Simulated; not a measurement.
## Single-point calculation, with input and output: EuZn$_{15}$S$_{16}$ (part 1 of 2)

- system: EuZn$_{15}$S$_{16}$ (defect cell, 32 atoms in the cell)
- method: DFT PBE+U, scalar-relativistic, plane waves, PAW, Ueff = 6 eV on Eu f, spin-polarised

The structure derives from a Materials Project entry. It belongs to a series of runs on one base structure; here: search for the state of the open shells. Figures and captions count atoms from 1; the log counts them from 0 in places.

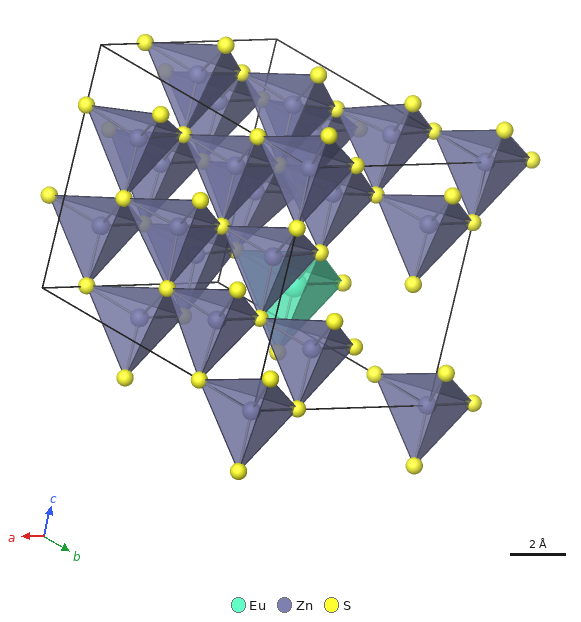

**Figure 1.** The structure as given in the input (polyhedral view of the cell of the calculation, seen at an oblique angle; polyhedra are completed across the faces of the cell).

### Input
```yaml
crystal:
  lattice:
    - [5.4423574058, 5.4423574058, -5.4423574058]
    - [-5.4423574058, -5.4423574058, -5.4423574058]
    - [-5.4423574058, 5.4423574058, 5.4423574058]
  atoms:
    - { symbol: Eu, position: [0.25, 0.5, 0.25], spin: 6.0 }
    - { symbol: Zn, position: [0.5047963988, 0.2447165163, 0.25] }
    - { symbol: Zn, position: [0.75, 0.0, 0.25] }
    - { symbol: Zn, position: [0.75, 0.5, 0.75] }
    - { symbol: Zn, position: [-0.0052834837, 0.5, 0.5047963988] }
    - { symbol: Zn, position: [0.25, 0.2447165163, 0.5047963988] }
    - { symbol: Zn, position: [0.5052834837, 0.0100798825, 0.5052834837] }
    - { symbol: Zn, position: [0.7600798825, 0.7552834837, 0.5052834837] }
    - { symbol: Zn, position: [0.9947165163, 0.7547963988, 0.25] }
    - { symbol: Zn, position: [0.5047963988, 0.5, -0.0052834837] }
    - { symbol: Zn, position: [0.7399201175, 0.2452036012, -0.0047963988] }
    - { symbol: Zn, position: [-0.0047963988, 0.2452036012, 0.7399201175] }
    - { symbol: Zn, position: [0.25, 1.0, 0.75] }
    - { symbol: Zn, position: [0.5052834837, 0.7552834837, 0.7600798825] }
    - { symbol: Zn, position: [-0.0047963988, -0.0100798825, -0.0047963988] }
    - { symbol: Zn, position: [0.25, 0.7547963988, -0.0052834837] }
    - { symbol: S, position: [0.25, 0.5, -0.028153011] }
    - { symbol: S, position: [0.4943804364, 0.248561374, -0.001438626] }
    - { symbol: S, position: [0.7541809376, 0.0041809376, 0.0056195636] }
    - { symbol: S, position: [0.7458190624, 0.5, 0.501438626] }
    - { symbol: S, position: [-0.028153011, 0.5, 0.25] }
    - { symbol: S, position: [0.25, 0.221846989, 0.25] }
    - { symbol: S, position: [0.501438626, -0.0041809376, 0.25] }
    - { symbol: S, position: [0.7458190624, 0.751438626, 0.25] }
    - { symbol: S, position: [-0.001438626, 0.7443804364, -0.001438626] }
    - { symbol: S, position: [0.501438626, 0.5, 0.7458190624] }
    - { symbol: S, position: [0.7541809376, 0.2556195636, 0.7541809376] }
    - { symbol: S, position: [-0.001438626, 0.248561374, 0.4943804364] }
    - { symbol: S, position: [0.25, -0.0041809376, 0.501438626] }
    - { symbol: S, position: [0.528153011, 0.778153011, 0.528153011] }
    - { symbol: S, position: [0.0056195636, 0.0041809376, 0.7541809376] }
    - { symbol: S, position: [0.25, 0.751438626, 0.7458190624] }
  host:
    lattice:
      - [0.0, 2.7211787029, 2.7211787029]
      - [2.7211787029, 0.0, 2.7211787029]
      - [2.7211787029, 2.7211787029, 0.0]
    atoms:
      - { symbol: Zn, position: [0.0, 0.0, 0.0] }
      - { symbol: S, position: [0.25, 0.25, 0.25] }
basis:
  ecutwfc: 420
  xc_grid: 2
kpoints:
  mp_grid: { grid: [1, 1, 1], shift: [0.0, 0.0, 0.0] }
hamiltonian:
  xc: pbe
  hubbard: { sites: [{ species: Eu, l: f, u_eff: 6.0 }] }
scf:
  occupations: { method: gaussian, width: 0.02 }
output:
  forces: true
  stress: false
  eigenvalues: true
  populations: true
  hubbard: { sites: [{ species: Eu, l: f }] }
magnetization:
  spin_polarized: true
```

Run as:
```bash
dft run input.yaml --threads 8 --pin off --max-ram 16384MiB --backend cpu --events-out ev --progress --plain --runs-dir out
```

### The program's output
```
Eu: projections on atomic orbitals take those of the free atom [Kr 4d10] 4f7 5s2 5p6 5d0 6s2, of charge +0.00 (hamiltonian.pseudopotentials.projection_atoms); the dataset's partial waves leave at most 1.0e-3 of an orbital's norm unspanned inside its sphere
Zn: projections on atomic orbitals take those of the free atom [Ar] 3d10 4s2, of charge +0.00 (hamiltonian.pseudopotentials.projection_atoms); the dataset's partial waves leave at most 6.8e-7 of an orbital's norm unspanned inside its sphere
S: projections on atomic orbitals take those of the free atom [Ne] 3s2 3p4, of charge +0.00 (hamiltonian.pseudopotentials.projection_atoms); the dataset's partial waves leave at most 1.6e-7 of an orbital's norm unspanned inside its sphere
Engine: dft, aarch64-unknown-linux-gnu
Pseudopotentials: kind: paw
Pseudopotential: Eu, paw, valence charge 17, recommended cutoff 420 eV (normal), Eu.paw
Pseudopotential: Zn, paw, valence charge 12, recommended cutoff 420 eV (normal), Zn.paw
Pseudopotential: S, paw, valence charge 6, recommended cutoff 420 eV (normal), S.paw
Functional definition: PBE
  parameter kappa = 0.804
  parameter beta = 0.06672455060314922
  exchange = pbe_x(kappa = kappa, mu = beta*pi^2/3)
  correlation = pbe_c(beta = beta)
Crystal: 32 atoms, lattice volume = 644.794 Å³
Basis set: ecut = 420 eV, 12623 PW (Γ), exchange–correlation on 128×128×128 points (8 copies of the dense FFT grid, shifted against one another)
Bands: 182, of which v1, the nominal top of the filled ones, is band 147 counted from 1 (146 counted from 0)
Symmetry: 24 space group operations
Space group: I-43m (ITA 217), of the structure as read, at distance tolerance 8.6e-5 Å
Magnetic group: BNS 217.78 (UNI 1580), of the structure as read, at distance tolerance 8.6e-5 Å
k-points: 1
Non-local potential: Eu, projectors of the file, l = 0: 3, l = 1: 2, l = 2: 2, l = 3: 3
Non-local potential: Zn, projectors of the file, l = 0: 2, l = 1: 2, l = 2: 3, l = 3: 1
Non-local potential: S, projectors of the file, l = 0: 2, l = 1: 2, l = 2: 2
PAW form: soft (Blöchl's): semilocal exchange-correlation on the pseudo side does not see the compensation charge
PAW one-centre angular grid: Eu, 590 points (default); XC on 64 Gauss nodes
PAW one-centre angular grid: Zn, 590 points (default); XC on 64 Gauss nodes
PAW one-centre angular grid: S, 110 points (default); XC on 64 Gauss nodes
Initial density: superposition of atomic densities (chi_scale 0.1, normalization cell, long waves kept (reshape's long-wave potential 0.15 eV rms))
Starting moments: Σ|m| = 6 μB on 1 of 32 sites
Initial wavefunctions: pseudopotential atomic-orbital guess
Functional: x = pbe(κ = 0.804, μ = 0.2195149727645171), c = pbe(β = 0.06672455060314922)
SCF iter   1: F=—  HF=-73010.498588 eV  |F-HF|=—  |Δ(HF+E_count)|=         —  Δρ=8.91e-2 (↑8.91e-2 ↓7.09e-2)  dr2=1.09e1  dr2_m=3.53e1  M=7.000 μB ∫|m|=7.447 μB  β_m=1.00  ethr=3.10e-3  ⟨swp⟩=8.0  Hψ=1668  notcnv=0  defer=19
preconditioner: auto → Resta (q_TF=auto, 2.392 Å⁻¹)  ε∞=6.1  [insulator: Δε(μ)=2.408 eV  Ē_g=11.097 eV  σ=0.020 eV  W_gap=1.00  n_scr=140 (ndim 8)  ℏωp=24.9 eV  f_vac=0.000  D(μ)=0.00/eV (n_scr^D=0)  ε∞_Penn≈6.1]
spin=Collinear: Resta preconditioning applied to the charge; magnetization (m = ρ↑ − ρ↓) channel mixes plain (no charge-response kernel on spin).
SCF iter   2: F=—  HF=-73001.321323 eV  |F-HF|=—  |Δ(HF+E_count)|=    9.18e0  Δρ=1.84e-2 (↑1.84e-2 ↓1.45e-2)  dr2=4.36e0  dr2_m=5.20e-1  M=7.000 μB ∫|m|=7.290 μB  β_m=1.00  ethr=3.10e-3  ⟨swp⟩=3.0  Hψ=732  notcnv=0  defer=55
SCF iter   3: F=—  HF=-73003.612357 eV  |F-HF|=—  |Δ(HF+E_count)|=    2.29e0  Δρ=5.26e-3 (↑5.26e-3 ↓4.86e-3)  dr2=6.53e-1  dr2_m=5.91e-3  M=7.000 μB ∫|m|=7.224 μB  β_m=1.00  ethr=1.49e-3  ⟨swp⟩=2.5  Hψ=672  notcnv=0  defer=58
SCF iter   4: F=—  HF=-73006.760734 eV  |F-HF|=—  |Δ(HF+E_count)|=    3.15e0  Δρ=2.34e-3 (↑2.21e-3 ↓2.34e-3)  dr2=1.10e-1  dr2_m=2.87e-3  M=7.000 μB ∫|m|=7.216 μB  β_m=0.30  ethr=2.23e-4  ⟨swp⟩=2.5  Hψ=672  notcnv=0  defer=58
SCF iter   5: F=—  HF=-73008.938933 eV  |F-HF|=—  |Δ(HF+E_count)|=    2.18e0  Δρ=1.99e-3 (↑1.60e-3 ↓1.99e-3)  dr2=2.12e-2  dr2_m=1.08e-2  M=7.000 μB ∫|m|=7.199 μB  β_m=0.30  ethr=3.74e-5  ⟨swp⟩=2.5  Hψ=819  notcnv=0  defer=58
SCF iter   6: F=—  HF=-73009.737930 eV  |F-HF|=—  |Δ(HF+E_count)|=   7.99e-1  Δρ=1.71e-3 (↑1.33e-3 ↓1.71e-3)  dr2=6.36e-3  dr2_m=1.19e-2  M=7.000 μB ∫|m|=7.192 μB  β_m=0.30  ethr=7.25e-6  ⟨swp⟩=2.5  Hψ=615  notcnv=0  defer=58
SCF iter   7: F=—  HF=-73010.189329 eV  |F-HF|=—  |Δ(HF+E_count)|=   4.51e-1  Δρ=1.46e-3 (↑1.46e-3 ↓1.37e-3)  dr2=1.23e-3  dr2_m=1.16e-2  M=7.000 μB ∫|m|=7.188 μB  β_m=0.30  ethr=2.17e-6  ⟨swp⟩=3.0  Hψ=619  notcnv=0  defer=58
SCF iter   8: F=—  HF=-73010.394588 eV  |F-HF|=—  |Δ(HF+E_count)|=   2.05e-1  Δρ=1.18e-3 (↑9.19e-4 ↓1.18e-3)  dr2=8.87e-4  dr2_m=6.34e-3  M=7.000 μB ∫|m|=7.189 μB  β_m=0.30  ethr=4.18e-7  ⟨swp⟩=3.0  Hψ=818  notcnv=0  defer=58
SCF iter   9: F=—  HF=-73010.489145 eV  |F-HF|=—  |Δ(HF+E_count)|=   9.46e-2  Δρ=9.37e-4 (↑8.97e-4 ↓9.37e-4)  dr2=1.18e-4  dr2_m=4.92e-3  M=7.000 μB ∫|m|=7.187 μB  β_m=0.30  ethr=3.03e-7  ⟨swp⟩=3.0  Hψ=607  notcnv=0  defer=58
Mixer restart at iter 9: flushing history
spin-set hold released at iteration 9 (site moments contracting): the magnetisation degrees of freedom join the quasi-Newton model from the next iteration; the mixer history was flushed
SCF iter  10: F=—  HF=-73010.535257 eV  |F-HF|=—  |Δ(HF+E_count)|=   4.61e-2  Δρ=7.64e-4 (↑6.87e-4 ↓7.64e-4)  dr2=1.30e-4  dr2_m=3.08e-3  M=7.000 μB ∫|m|=7.187 μB  β_m=0.65  ethr=4.01e-8  ⟨swp⟩=3.0  Hψ=743  notcnv=0  defer=58
SCF iter  11: F=—  HF=-73010.582689 eV  |F-HF|=—  |Δ(HF+E_count)|=   4.74e-2  Δρ=3.05e-4 (↑3.05e-4 ↓1.34e-4)  dr2=1.78e-4  dr2_m=2.75e-4  M=7.000 μB ∫|m|=7.187 μB  β_m=0.70  ethr=4.01e-8  ⟨swp⟩=3.0  Hψ=904  notcnv=0  defer=58
SCF iter  12: F=—  HF=-73010.582682 eV  |F-HF|=—  |Δ(HF+E_count)|=   6.91e-6  Δρ=8.18e-5 (↑4.19e-5 ↓8.18e-5)  dr2=5.10e-5  dr2_m=1.21e-5  M=7.000 μB ∫|m|=7.188 μB  β_m=0.67  ethr=4.01e-8  ⟨swp⟩=2.5  Hψ=606  notcnv=0  defer=58
SCF iter  13: F=—  HF=-73010.583157 eV  |F-HF|=—  |Δ(HF+E_count)|=   4.74e-4  Δρ=3.38e-5 (↑1.92e-5 ↓3.38e-5)  dr2=2.52e-6  dr2_m=3.90e-6  M=7.000 μB ∫|m|=7.188 μB  β_m=0.84  ethr=1.74e-8  ⟨swp⟩=2.0  Hψ=595  notcnv=0  defer=58
SCF iter  14: F=—  HF=-73010.583162 eV  |F-HF|=—  |Δ(HF+E_count)|=   5.49e-6  Δρ=1.06e-5 (↑6.73e-6 ↓1.06e-5)  dr2=3.66e-7  dr2_m=3.79e-7  M=7.000 μB ∫|m|=7.188 μB  β_m=0.88  ethr=8.60e-10  ⟨swp⟩=2.0  Hψ=599  notcnv=0  defer=58
SCF iter  15: F=—  HF=-73010.583163 eV  |F-HF|=—  |Δ(HF+E_count)|=   6.29e-7  Δρ=2.48e-6 (↑2.04e-6 ↓2.48e-6)  dr2=8.60e-8  dr2_m=5.90e-9  M=7.000 μB ∫|m|=7.188 μB  β_m=0.71  ethr=3.41e-11  ⟨swp⟩=17.0  Hψ=2595  notcnv=0
SCF iter  16: F=-73010.583163 eV  HF=-73010.583163 eV  |F-HF|=5.53e-9  |Δ(HF+E_count)|=   1.32e-8  Δρ=3.57e-7 (↑3.57e-7 ↓2.83e-7)  dr2=4.95e-9  dr2_m=4.41e-11  M=7.000 μB ∫|m|=7.188 μB  ethr=2.94e-11  ⟨swp⟩=4.0  Hψ=1224  notcnv=0
SCF 1 converged in 16 iterations: F = -73010.583163 eV  dr2 = 4.95e-9
  greatest PAW one-centre occupation: 1.001 electrons in one spin orbital (limit 2), on the Eu atom at site 0 (counted from 0), in its partial waves of l = 0
```

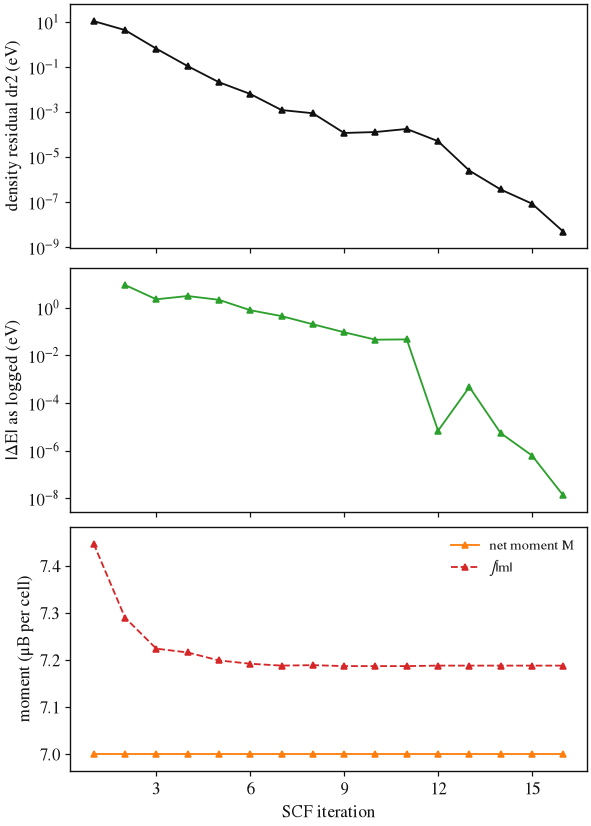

**Figure 2.** Convergence of the self-consistent field: density residual dr2, size of the energy change and magnetic moment against the SCF iteration. The residual falls almost steadily, with no more than small rises. The net moment stays at 7.0 μB per cell.

```
SCF converged after 16 iterations
Magnetization: 7.0000 μB (150.0000 up, 143.0000 down)
Absolute magnetization: 7.1900 μB (∫|ρ↑−ρ↓|, with the PAW one-centre terms)
Spin contamination: 0.0103 ħ² per cell (⟨S²⟩ above its minimum at these occupations)
Per-site moments (μB) at R_I (Å): [(6.7437856624800885, 1.0815719231638419), (0.00014073889024647298, 0.9635409361150954), (-0.0002757687050478484, 0.9612107666613029), (-0.00027576870504773316, 0.9612107666613031), (0.0001407388902454753, 0.9635409361150962), (0.00014073889024566086, 0.9635409361150953), (0.0001407388902457137, 0.9635409361150958), (0.00014073889024539206, 0.9635409361150958), (0.0001407388902465654, 0.9635409361150958), (0.00014073889024556653, 0.9635409361150962), (0.0001407388902457273, 0.9635409361150954), (0.0001407388902454886, 0.9635409361150954), (-0.00027576870504716607, 0.9612107666613035), (0.00014073889024531554, 0.9635409361150958), (0.0001407388902456764, 0.9635409361150964), (0.00014073889024540575, 0.9635409361150958), (-0.014083101678719179, 0.9647597971367413), (0.00032863812283742184, 0.9612107666613035), (0.0003286381228376008, 0.9612107666613029), (0.0003286381228376108, 0.9612107666613039), (-0.014083101678718318, 0.9647597971367413), (-0.014083101678719408, 0.9647597971367411), (0.00032863812283690506, 0.9612107666613039), (0.0003286381228376654, 0.9612107666613035), (0.00032863812283743697, 0.9612107666613035), (0.0003286381228376417, 0.9612107666613037), (0.00032863812283747285, 0.9612107666613031), (0.0003286381228373377, 0.9612107666613035), (0.0003286381228375045, 0.9612107666613035), (-0.014083101678718873, 0.9647597971367411), (0.0003286381228376615, 0.9612107666613035), (0.0003286381228378118, 0.9612107666613035)]
Free energy (F): -73010.583163 eV
Harris-Foulkes:  -73010.583163 eV  (|F-HF|=5.53e-9)
Internal energy: -73010.583163 eV  (E = F + TS)
E sigma→0 (E₀):  -73010.583163 eV
Fermi energy:    7.197738 eV
--- Per-component energies (eV) ---
  E_band       = 67.304840
  E_kinetic    = 4050.433307
  E_local      = -32897.294122  (includes V_loc(G=0)·N_el)
  E_nonlocal   = 10146.862516
  E_hartree    = 13723.459444
  E_xc         = -3795.641845
  E_vxc        = -2390.609802  (∫ρ·V_xc dr)
  E_hubbard    = 0.183345  (on-site DFT+U / exact-exchange correction)
  E_vhub       = -20.569355  (the Hubbard potential's part of the band-sum identity)
  E_paw        = -43420.510830  (= ΣΔE_a)
  E_vpaw       = -6268.428175  (= ΣTr[D̂ρ^β])
  E_aug_tail   = -0.005320  (compensation charges beyond the density's cutoff)
  E_ewald      = -20818.069656
  E_smearing   = -0.000000  (= −TS)
  E_closure    = 0.000000  (closes the sum)
  Σ components = -73010.583163   (vs F -73010.583163, Δ=0.00e0)
```

The PBE+U single point behind this (32 atoms in its input) took 6.7 s (wall time) on 8 threads of Arm Neoverse V1, with a peak memory of 1.1 GiB. The machine was shared with other jobs. The program was a development build.
